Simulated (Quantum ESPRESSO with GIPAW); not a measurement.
# ⁸⁹Y powder pattern of K₃YV₂O₈ at rest

K₃YV₂O₈ in the trigonal space group P3̄m1. GIPAW with PBEsol, as programmed for Quantum ESPRESSO, gave the shielding tensors, after the atoms had been relaxed in the given cell. The plot shows what the Y site would give in a powder that doesn't spin, from the shielding tensor alone; couplings to other nuclei are left out, and 1.5 ppm of broadening is added. No reference line is used, so all values count from the isotropic shift.

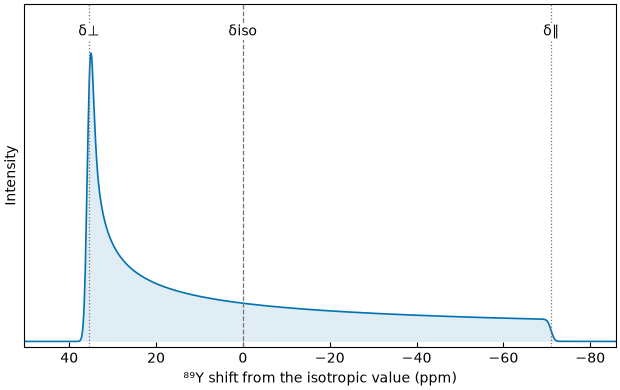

Each Y atom has six O at 2.23 Å. Two of the three principal shifts coincide, so the pattern has one high edge at δ⊥ = 35.5 ppm, where the field lies across the unique axis, and runs out at δ∥ = −71.0 ppm, where it lies along it. Far more crystallites have the axis across the field than along it, which is why the edge at δ⊥ is the high one. The span is 106.5 ppm. Fast spinning at the magic angle would gather all this into one line at zero, the mean of the three.

Unless a measurement is named, the values are calculated.

Wall times in the study that this comes from, which may hold more runs than are used here (PBEsol, K3YV2O8, 14 atoms, k-mesh 4×4×3, cutoff 55 Ry), all on 4 MPI ranks of Arm Neoverse V1, shared host:

| program | run | wall time |
| --- | --- | --- |
| Quantum ESPRESSO | SCF | 9.6 min |
| Quantum ESPRESSO's gipaw.x | NMR shieldings | 37 min |

Each time is that of one step. Some steps read the files of earlier runs, which need not all be listed here.

[This study's Quantum ESPRESSO runs used a patched development version (8.0dev).]
